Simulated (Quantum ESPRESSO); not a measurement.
# KTaO3 (Pm-3m): potentials for phonons, part 2 of 3

Wanted: the same phonon run on KTaO3 (Pm-3m) at several levels.

Quantum ESPRESSO 7.5; DFT LDA, scalar-relativistic, plane waves, PseudoDojo norm-conserving pseudopotentials.

So far. Step 2 (A first look): A gap of 2.1 eV opens on this mesh, so the crystal is taken as an insulator; the start stands at -7.6 GPa. Step 4 (Ground state): The cell stands at -0.029 GPa, close enough for phonons.

## (5) Zone-centre response

At q = 0 one unit cell holds all displacements; symmetry groups them into irreducible representations that are solved one by one. The response to a field gives ε∞ and the Born charges, which polar modes need.

ph.in

```
phonons
 &inputph
    prefix='x',
    outdir='./tmp',
    fildyn='g.dyn',
    tr2_ph=1.0d-18,
    epsil=.true.,
 /
0.000000000000 0.000000000000 0.000000000000
```

Started as:

```sh
> OMP_NUM_THREADS=1 mpirun -n 4 ph.x -nk 4 -in ph.in > ph.out
```

The program printed:

```text
[banners, grids, parts of the stress and lines that vanish by symmetry left out]
[banner, memory and clock lines left out]
Program PHONON v.7.5

     ./tmp/x.save/

     IMPORTANT: XC functional enforced from input :
     Exchange-correlation= PW
                           (   1   4   0   0   0   0   0)
     Any further DFT definition will be discarded
     Please, verify this is what you really want

     G-vector sticks info

     Reading collected, re-writing distributed wavefunctions in ./tmp/

     Number and degeneracy of irreps per q-point
       N         xq(1)         xq(2)         xq(3)   N irreps
       1   0.000000000   0.000000000   0.000000000       5
        3   3   3   3   3

     Calculation of q =    0.0000000   0.0000000   0.0000000

     phonons

     bravais-lattice index     =            1
     lattice parameter (alat)  =       7.4428  a.u.
     unit-cell volume          =     412.2983 (a.u.)^3
     number of atoms/cell      =            5
     number of atomic types    =            3
     kinetic-energy cut-off    =      84.0000  Ry
     charge density cut-off    =     336.0000  Ry
     convergence threshold     =      1.0E-18
     beta                      =       0.7000
     number of iterations used =            4
     Exchange-correlation= PW
                           (   1   4   0   0   0   0   0)

     celldm(1)=    7.44281  celldm(2)=    0.00000  celldm(3)=    0.00000
     celldm(4)=    0.00000  celldm(5)=    0.00000  celldm(6)=    0.00000

     crystal axes: (cart. coord. in units of alat)
               a(1) = (  1.0000  0.0000  0.0000 )
               a(2) = (  0.0000  1.0000  0.0000 )
               a(3) = (  0.0000  0.0000  1.0000 )

     reciprocal axes: (cart. coord. in units 2 pi/alat)
               b(1) = (  1.0000  0.0000  0.0000 )
               b(2) = (  0.0000  1.0000  0.0000 )
               b(3) = (  0.0000  0.0000  1.0000 )

     Atoms inside the unit cell:

     Cartesian axes

     site n.  atom      mass           positions (alat units)
        1  K      39.0983   tau(    1) = (    0.50000    0.50000    0.50000  )
        2  Ta    180.9479   tau(    2) = (    0.00000    0.00000    0.00000  )
        3  O      15.9990   tau(    3) = (    0.50000    0.00000    0.00000  )
        4  O      15.9990   tau(    4) = (    0.00000    0.50000    0.00000  )
        5  O      15.9990   tau(    5) = (    0.00000    0.00000    0.50000  )

     Computing dynamical matrix for
                    q = (   0.0000000   0.0000000   0.0000000 )

     49 Sym.Ops. (with q -> -q+G )

     G cutoff =  471.4698  (  42931 G-vectors)     FFT grid: ( 45, 45, 45)
     number of k points=    20
                       cart. coord. in units 2pi/alat
        k(    1) = (   0.0000000   0.0000000   0.0000000), wk =   0.0092593
        k(    2) = (   0.0000000   0.0000000   0.1666667), wk =   0.0555556
        k(    3) = (   0.0000000   0.0000000   0.3333333), wk =   0.0555556
        [... further k-points left out ...]

     PseudoPot. # 1 for K  read from file:
     ./pseudo/K.upf
     Pseudo is Norm-conserving + core correction, Zval =  9.0

     PseudoPot. # 2 for Ta read from file:
     ./pseudo/Ta.upf
     Pseudo is Norm-conserving + core correction, Zval = 13.0

     PseudoPot. # 3 for O  read from file:
     ./pseudo/O.upf
     Pseudo is Norm-conserving + core correction, Zval =  6.0

     Mode symmetry, O_h (m-3m)  point group:

     Electric field:
     Dielectric constant
     Born effective charges as d Force / d E

     Atomic displacements:
     There are    5 irreducible representations

     Representation     1      3 modes -  To be done

     Representation     2      3 modes -  To be done

     Representation     3      3 modes -  To be done

     Representation     4      3 modes -  To be done

     Representation     5      3 modes -  To be done

     Alpha used in Ewald sum =   2.8000

     Electric Fields Calculation

      iter #   1   av.it.:   8.0
      thresh= 1.000E-02 alpha_mix =  0.700 |ddv_scf|^2 =  2.330E-08

      [... iterations left out ...]
      iter #   9   av.it.:  15.1
      thresh= 2.921E-10 alpha_mix =  0.700 |ddv_scf|^2 =  2.011E-19

     End of electric fields calculation

          Dielectric constant in cartesian axis

          (       5.438390706       0.000000000       0.000000000 )
          (       0.000000000       5.438390706       0.000000000 )
          (       0.000000000       0.000000000       5.438390706 )

          Effective charges (d Force / dE) in cartesian axis without acoustic sum rule applied (asr)

           atom    1  K     Mean Z*:        1.15459
      Ex  (        1.15459        0.00000        0.00000 )
      Ey  (        0.00000        1.15459        0.00000 )
      Ez  (        0.00000        0.00000        1.15459 )
           atom    2  Ta    Mean Z*:        8.72003
      Ex  (        8.72003        0.00000        0.00000 )
      Ey  (        0.00000        8.72003        0.00000 )
      Ez  (        0.00000        0.00000        8.72003 )
           atom    3  O     Mean Z*:       -3.30103
      Ex  (       -6.49530        0.00000        0.00000 )
      Ey  (        0.00000       -1.70390        0.00000 )
      Ez  (        0.00000        0.00000       -1.70390 )
           atom    4  O     Mean Z*:       -3.30103
      Ex  (       -1.70390        0.00000        0.00000 )
      Ey  (        0.00000       -6.49530        0.00000 )
      Ez  (        0.00000        0.00000       -1.70390 )
           atom    5  O     Mean Z*:       -3.30103
      Ex  (       -1.70390        0.00000        0.00000 )
      Ey  (        0.00000       -1.70390        0.00000 )
      Ez  (        0.00000        0.00000       -6.49530 )

          Effective charges Sum: Mean:       -0.02847
             -0.02847        0.00000        0.00000
              0.00000       -0.02847        0.00000
              0.00000        0.00000       -0.02847

          Effective charges (d Force / dE) in cartesian axis with asr applied:
           atom    1  K     Mean Z*:        1.16029
      E*x (        1.16029        0.00000        0.00000 )
      E*y (        0.00000        1.16029        0.00000 )
      E*z (        0.00000        0.00000        1.16029 )
           atom    2  Ta    Mean Z*:        8.72572
      E*x (        8.72572        0.00000        0.00000 )
      E*y (        0.00000        8.72572        0.00000 )
      E*z (        0.00000        0.00000        8.72572 )
           atom    3  O     Mean Z*:       -3.29534
      E*x (       -6.48960        0.00000        0.00000 )
      E*y (        0.00000       -1.69820        0.00000 )
      E*z (        0.00000        0.00000       -1.69820 )
           atom    4  O     Mean Z*:       -3.29534
      E*x (       -1.69820        0.00000        0.00000 )
      E*y (        0.00000       -6.48960        0.00000 )
      E*z (        0.00000        0.00000       -1.69820 )
           atom    5  O     Mean Z*:       -3.29534
      E*x (       -1.69820        0.00000        0.00000 )
      E*y (        0.00000       -1.69820        0.00000 )
      E*z (        0.00000        0.00000       -6.48960 )

     Representation #   1 modes #   1   2   3

     Self-consistent Calculation

      iter #   1   av.it.:   8.1
      thresh= 1.000E-02 alpha_mix =  0.700 |ddv_scf|^2 =  5.802E-07

      [... iterations left out ...]
      iter #   9   av.it.:  15.6
      thresh= 1.412E-10 alpha_mix =  0.700 |ddv_scf|^2 =  9.268E-20

     End of self-consistent calculation

     Convergence has been achieved

     Representation #   2 modes #   4   5   6

     Self-consistent Calculation

      iter #   1   av.it.:   8.7
      thresh= 1.000E-02 alpha_mix =  0.700 |ddv_scf|^2 =  1.369E-06

      [... iterations left out ...]
      iter #   9   av.it.:  15.2
      thresh= 2.478E-10 alpha_mix =  0.700 |ddv_scf|^2 =  1.971E-19

     End of self-consistent calculation

     Convergence has been achieved

     Representation #   3 modes #   7   8   9

     Self-consistent Calculation

      iter #   1   av.it.:   7.1
      thresh= 1.000E-02 alpha_mix =  0.700 |ddv_scf|^2 =  6.395E-07

      [... iterations left out ...]
      iter #   8   av.it.:  15.3
      thresh= 6.457E-10 alpha_mix =  0.700 |ddv_scf|^2 =  2.430E-19

     End of self-consistent calculation

     Convergence has been achieved

     Representation #   4 modes #  10  11  12

     Self-consistent Calculation

      iter #   1   av.it.:   8.0
      thresh= 1.000E-02 alpha_mix =  0.700 |ddv_scf|^2 =  7.374E-07

      [... iterations left out ...]
      iter #   9   av.it.:  15.4
      thresh= 1.807E-10 alpha_mix =  0.700 |ddv_scf|^2 =  1.557E-19

     End of self-consistent calculation

     Convergence has been achieved

     Representation #   5 modes #  13  14  15

     Self-consistent Calculation

      iter #   1   av.it.:   8.1
      thresh= 1.000E-02 alpha_mix =  0.700 |ddv_scf|^2 =  2.331E-07

      [... iterations left out ...]
      iter #   7   av.it.:  16.2
      thresh= 2.437E-10 alpha_mix =  0.700 |ddv_scf|^2 =  3.908E-20

     End of self-consistent calculation

     Convergence has been achieved

     Number of q in the star =    1
     List of q in the star:
          1   0.000000000   0.000000000   0.000000000

          Dielectric constant in cartesian axis

          (       5.438390706       0.000000000       0.000000000 )
          (       0.000000000       5.438390706       0.000000000 )
          (       0.000000000       0.000000000       5.438390706 )

          Effective charges (d Force / dE) in cartesian axis without acoustic sum rule applied (asr)

           atom    1  K     Mean Z*:        1.15459
      Ex  (        1.15459        0.00000        0.00000 )
      Ey  (        0.00000        1.15459        0.00000 )
      Ez  (        0.00000        0.00000        1.15459 )
           atom    2  Ta    Mean Z*:        8.72003
      Ex  (        8.72003        0.00000        0.00000 )
      Ey  (        0.00000        8.72003        0.00000 )
      Ez  (        0.00000        0.00000        8.72003 )
           atom    3  O     Mean Z*:       -3.30103
      Ex  (       -6.49530        0.00000        0.00000 )
      Ey  (        0.00000       -1.70390        0.00000 )
      Ez  (        0.00000        0.00000       -1.70390 )
           atom    4  O     Mean Z*:       -3.30103
      Ex  (       -1.70390        0.00000        0.00000 )
      Ey  (        0.00000       -6.49530        0.00000 )
      Ez  (        0.00000        0.00000       -1.70390 )
           atom    5  O     Mean Z*:       -3.30103
      Ex  (       -1.70390        0.00000        0.00000 )
      Ey  (        0.00000       -1.70390        0.00000 )
      Ez  (        0.00000        0.00000       -6.49530 )

          Effective charges Sum: Mean:       -0.02847
             -0.02847        0.00000        0.00000
              0.00000       -0.02847        0.00000
              0.00000        0.00000       -0.02847

          Effective charges (d Force / dE) in cartesian axis with asr applied:
           atom    1  K     Mean Z*:        1.16029
      E*x (        1.16029        0.00000        0.00000 )
      E*y (        0.00000        1.16029        0.00000 )
      E*z (        0.00000        0.00000        1.16029 )
           atom    2  Ta    Mean Z*:        8.72572
      E*x (        8.72572        0.00000        0.00000 )
      E*y (        0.00000        8.72572        0.00000 )
      E*z (        0.00000        0.00000        8.72572 )
           atom    3  O     Mean Z*:       -3.29534
      E*x (       -6.48960        0.00000        0.00000 )
      E*y (        0.00000       -1.69820        0.00000 )
      E*z (        0.00000        0.00000       -1.69820 )
           atom    4  O     Mean Z*:       -3.29534
      E*x (       -1.69820        0.00000        0.00000 )
      E*y (        0.00000       -6.48960        0.00000 )
      E*z (        0.00000        0.00000       -1.69820 )
           atom    5  O     Mean Z*:       -3.29534
      E*x (       -1.69820        0.00000        0.00000 )
      E*y (        0.00000       -1.69820        0.00000 )
      E*z (        0.00000        0.00000       -6.48960 )

     Diagonalizing the dynamical matrix

     q = (    0.000000000   0.000000000   0.000000000 )

 **************************************************************************
     freq (    1) =      -0.042228 [THz] =      -1.408562 [cm-1]
     freq (    2) =      -0.042228 [THz] =      -1.408562 [cm-1]
     freq (    3) =      -0.042228 [THz] =      -1.408562 [cm-1]
     freq (    4) =       2.742371 [THz] =      91.475640 [cm-1]
     freq (    5) =       2.742371 [THz] =      91.475640 [cm-1]
     freq (    6) =       2.742371 [THz] =      91.475640 [cm-1]
     freq (    7) =       5.527542 [THz] =     184.378958 [cm-1]
     freq (    8) =       5.527542 [THz] =     184.378958 [cm-1]
     freq (    9) =       5.527542 [THz] =     184.378958 [cm-1]
     freq (   10) =       7.460313 [THz] =     248.849239 [cm-1]
     freq (   11) =       7.460313 [THz] =     248.849239 [cm-1]
     freq (   12) =       7.460313 [THz] =     248.849239 [cm-1]
     freq (   13) =      16.652785 [THz] =     555.477131 [cm-1]
     freq (   14) =      16.652785 [THz] =     555.477131 [cm-1]
     freq (   15) =      16.652785 [THz] =     555.477131 [cm-1]
 **************************************************************************

     Mode symmetry, O_h (m-3m)  point group:

     freq (   1-   3) =         -1.4  [cm-1]   --> T_1u G_15  G_4- I
     freq (   4-   6) =         91.5  [cm-1]   --> T_1u G_15  G_4- I
     freq (   7-   9) =        184.4  [cm-1]   --> T_1u G_15  G_4- I
     freq (  10-  12) =        248.8  [cm-1]   --> T_2u G_25  G_5-
     freq (  13-  15) =        555.5  [cm-1]   --> T_1u G_15  G_4- I
```

Elapsed: 11 min, on 4 MPI ranks of Arm Neoverse V1, shared host; 45 min of CPU time.

Read from the output:

```yaml
miss_of_the_charge_sum_rule: 0.02848 e
largest_acoustic_frequency_at_the_zone_centre_before_the_sum_rule: -1.41 cm⁻¹
highest_optical_zone_centre_mode_no_lo_to_term: 555.5 cm⁻¹
lowest_optical_zone_centre_mode: 91.48 cm⁻¹
mean_high_frequency_dielectric_constant: 5.438
largest_born_charge_in_size_third_of_the_trace: 8.72 e
```

Born charge (rows field, columns displacement), before the sum rule (e), principal values of the symmetric part by kind of site:

```tsv
atom	atoms with these values	low	middle	high	mean
K1	1	1.15	1.15	1.15	1.15
Ta2	1	8.72	8.72	8.72	8.72
O3	3	-6.50	-1.70	-1.70	-3.30
```

In full for Ta2:

```
8.72 0.00 0.00
0.00 8.72 0.00
0.00 0.00 8.72
```

High-frequency dielectric tensor:

```
5.44 0.00 0.00
0.00 5.44 0.00
0.00 0.00 5.44
```

The acoustic modes at Γ come out as far as 1.4 cm⁻¹ from zero, where they should vanish, a small numerical error; the Born charges miss their sum rule by 0.028 e, which is fair.

## (6) Zone-centre analysis

A rigid shift of the crystal must cost nothing, but grids and finite bases break this; the acoustic sum rule is imposed before the matrix is diagonalised again. With Born charges the intensities follow, and the static dielectric tensor.

dynmat.in

```
 &input
    fildyn='g.dyn',
    asr='simple',
    fileig='dynmat.eig',
    lperm=.true.,
 /
```

Started as:

```sh
> dynmat.x -in dynmat.in > dynmat.out
```

The program printed:

```text
[banner, memory and clock lines left out]
Program DYNMAT v.7.5

     Reading Dynamical Matrix from file g.dyn
     ...Force constants read
     ...epsilon and Z* read
     A direction for q was not specified:TO-LO splitting will be absent

     Polarizability (A^3 units)
     multiply by 0.403313 for Clausius-Mossotti correction
        21.578966    0.000000    0.000000
         0.000000   21.578966    0.000000
         0.000000    0.000000   21.578966

     IR activities are in (D/A)^2/amu units

# mode   [cm-1]    [THz]      IR
    1     -0.00   -0.0000    0.0000
    2     -0.00   -0.0000    0.0000
    3      0.00    0.0000    0.0000
    4     91.54    2.7443   45.7517
    5     91.54    2.7443   45.7517
    6     91.54    2.7443   45.7517
    7    184.39    5.5279    5.4716
    8    184.39    5.5279    5.4716
    9    184.39    5.5279    5.4716
   10    248.93    7.4627    0.0000
   11    248.93    7.4627    0.0000
   12    248.93    7.4627    0.0000
   13    555.45   16.6520   28.3274
   14    555.45   16.6520   28.3274
   15    555.45   16.6520   28.3274

Electronic dielectric permittivity tensor (relative, adimensional)
         5.438391    0.000000    0.000000
         0.000000    5.438391    0.000000
         0.000000    0.000000    5.438391

 ... with zone-center polar mode contributions
       204.866831    0.000000    0.000000
         0.000000  204.866831    0.000000
         0.000000    0.000000  204.866831

[end of the log left out, with the tail of the file of modes that dynmat.x writes under the same name]
```

Run time: 0.47 s. Hardware: 1 thread.

Numbers from this step:

* lowest optical zone-centre mode: 91.54 cm⁻¹
* mean static dielectric constant: 204.9

Unit eigenvectors of the mass-weighted matrix after the sum rule; no LO-TO term. Modes at Γ, with each element's share of the kinetic energy:

```tsv
mode	frequency (cm⁻¹)	symmetry	K %	Ta %	O %
1	0.0	acoustic	15	68	18
2	0.0	acoustic	15	68	18
3	0.0	acoustic	15	68	18
4	91.5	T1u	4	27	70
5	91.5	T1u	4	27	70
6	91.5	T1u	4	27	70
7	184.4	T1u	82	6	13
8	184.4	T1u	82	6	13
9	184.4	T1u	82	6	13
10	248.9	T2u	0	0	100
11	248.9	T2u	0	0	100
12	248.9	T2u	0	0	100
13	555.4	T1u	0	0	100
14	555.4	T1u	0	0	100
15	555.4	T1u	0	0	100
```

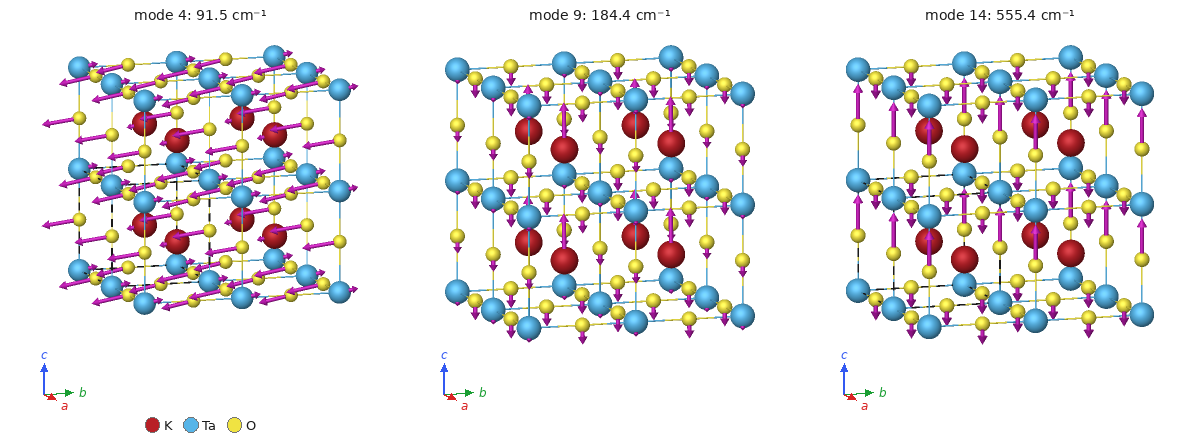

Displacement patterns of modes 4, 9 and 14 at Γ; arrows are exaggerated. 2×2×2 cells are drawn. Some periodic images of atoms are drawn too.

Degenerate modes summed, no LO-TO term. Infrared lines, with heights relative to the strongest:

```tsv
position (cm⁻¹)	lines merged	label	IR intensity, relative
92	3	T1u	100
184	3	T1u	12
249	3	T2u	0.0
555	3	T1u	62
```

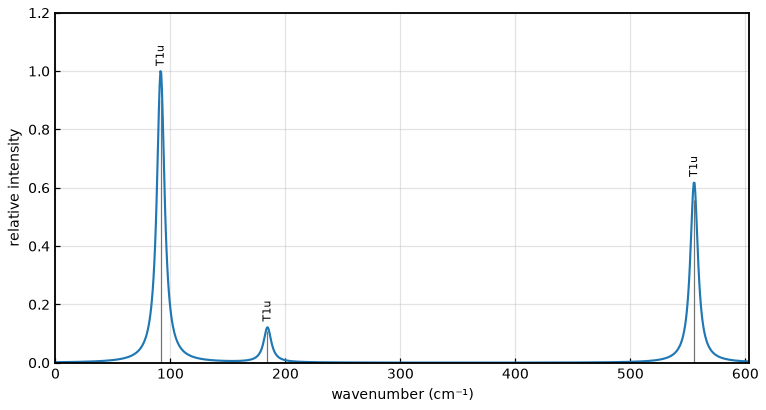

The infrared spectrum, broadened with Lorentzians of width 8 cm⁻¹; bars mark the lines.

Static dielectric tensor (ions relaxed, fixed cell):

```
204.9   0.0   0.0
  0.0 204.9   0.0
  0.0   0.0 204.9
```

The rule moves no optical mode by more than 0.1 cm⁻¹.

## (7) Modes along a direction of q (1 0 0)

A longitudinal polar mode sets up a macroscopic field that stiffens it; the term hangs on the direction from which q goes to zero.

dynmat.in

```
 &input
    fildyn='g.dyn',
    asr='simple',
    fileig='dynmat.eig',
    q(1)=1.0,
    q(2)=0.0,
    q(3)=0.0,
 /
```

Started as:

```sh
> dynmat.x -in dynmat.in > dynmat.out
```

The program printed:

```text
[banner, memory and clock lines left out]
Program DYNMAT v.7.5

     Reading Dynamical Matrix from file g.dyn
     ...Force constants read
     ...epsilon and Z* read

     Polarizability (A^3 units)
     multiply by 0.403313 for Clausius-Mossotti correction
        21.578966    0.000000    0.000000
         0.000000   21.578966    0.000000
         0.000000    0.000000   21.578966

     IR activities are in (D/A)^2/amu units

# mode   [cm-1]    [THz]      IR
    1     -0.00   -0.0000    0.0000
    2      0.00    0.0000    0.0000
    3      0.00    0.0000    0.0000
    4     91.54    2.7443   45.7517
    5     91.54    2.7443   45.7517
    6    175.82    5.2710    0.0365
    7    184.39    5.5279    5.4716
    8    184.39    5.5279    5.4716
    9    248.93    7.4627    0.0000
   10    248.93    7.4627    0.0000
   11    248.93    7.4627    0.0000
   12    399.54   11.9779    6.6964
   13    555.45   16.6520   28.3274
   14    555.45   16.6520   28.3274
   15    819.14   24.5573   72.8178

[end of the log left out, with the tail of the file of modes that dynmat.x writes under the same name]
```

It took 0.46 s on 1 thread.

This step gave:

```yaml
highest_mode_moved_by_the_lo_to_term: 819.1 cm⁻¹
```

Zone-centre frequencies as printed; negative means imaginary. Modes:

```tsv
mode	frequency (cm⁻¹)
1	0
2	0
3	0
4	91.54
5	91.54
6	175.8
7	184.4
8	184.4
9	248.9
10	248.9
11	248.9
12	399.5
13	555.5
14	555.5
15	819.1
```

The field moves 3 modes; the highest of them now lies at 819 cm⁻¹, where the highest that moved away lay at 556.

(Continued in part 3 of 3.)

[Host names and launcher messages were left out of these logs when they were recorded.]

[Logs are printed without paths, hosts, clocks, repeated set-up lines and the standing remarks that a program may print on its own settings, such as how far it seeks lower states.]

[Hosts, paths, dates, database ids (printed as entryN), source tags and the programs' standing remarks are cut or masked in the printed files.]
